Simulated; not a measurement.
Input file:

```
crystal:
  lattice:
    - [-4.412, 4.412, 3.9785]
    - [4.412, -4.412, 3.9785]
    - [4.412, 4.412, -3.9785]
  atoms:
    - { symbol: Pa, position: [0.75, 0.25, 0.5] }
    - { symbol: Pa, position: [0.0, 0.0, 0.0] }
    - { symbol: Br, position: [0.071, 0.378, 0.307] }
    - { symbol: Br, position: [0.128, 0.321, 0.807] }
    - { symbol: Br, position: [0.071, 0.764, 0.693] }
    - { symbol: Br, position: [0.514, 0.321, 0.193] }
    - { symbol: Br, position: [0.679, 0.486, 0.807] }
    - { symbol: Br, position: [0.622, 0.929, 0.693] }
    - { symbol: Br, position: [0.679, 0.872, 0.193] }
    - { symbol: Br, position: [0.236, 0.929, 0.307] }
hamiltonian:
  xc: r2scan
  pseudopotentials: { kind: paw_fr }
magnetization:
  noncollinear: true
  spin_orbit: true
kpoints:
  mp_grid: { grid: [5, 5, 5] }
scf:
  occupations: { method: methfessel_paxton, width: 0.01 }
output:
  forces: true
  stress: true
  eigenvalues: true
  write_density: true
  write_potential: true
  elf: true
  volumetric_format: npy
```

Command:

```sh
dft run input.yaml --threads 4 --pin off --max-ram 10240MiB --backend cpu --events-out ev --progress --plain --runs-dir out
```

Below, planes, directions and counts refer to the conventional cell (a = 8.82 Å, b = 8.82 Å, c = 7.96 Å, α = 90.00°, β = 90.00°, γ = 90.00°).

Space group I4₁/amd; not relaxed (largest force 0.7 eV/Å); computed pressure about 3 GPa in this cell.

The calculation used Kohn-Sham DFT of a periodic cell, r2SCAN, spin-orbit coupling, built-in PAW.

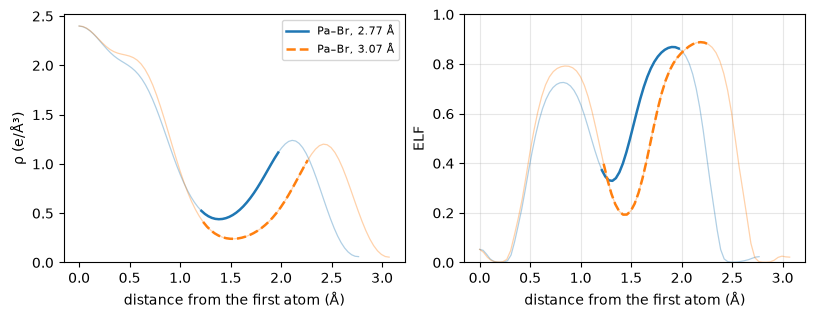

PaBr$_{4}$. Valence pseudo-density and ELF along straight lines between neighbouring atoms. Thin, pale parts lie inside the atomic spheres.

The density is the valence pseudo-density of a PAW calculation; it isn't the true density close to the nuclei.

**Compare the contacts.**

Pa–Br (2.77 Å): ρ at the midpoint is about 0.44 e/Å³; the ELF is about 0.35 at the midpoint.
Pa–Br (3.07 Å): ρ at the midpoint is about 0.24 e/Å³; the ELF is about 0.25 at the midpoint: no localised pair shows between them.

The run behind this (10 atoms in its input) took 3.4 min on 4 threads of Arm Neoverse V1, with a peak memory of 3.8 GiB. The host was shared, and the program was a development build.
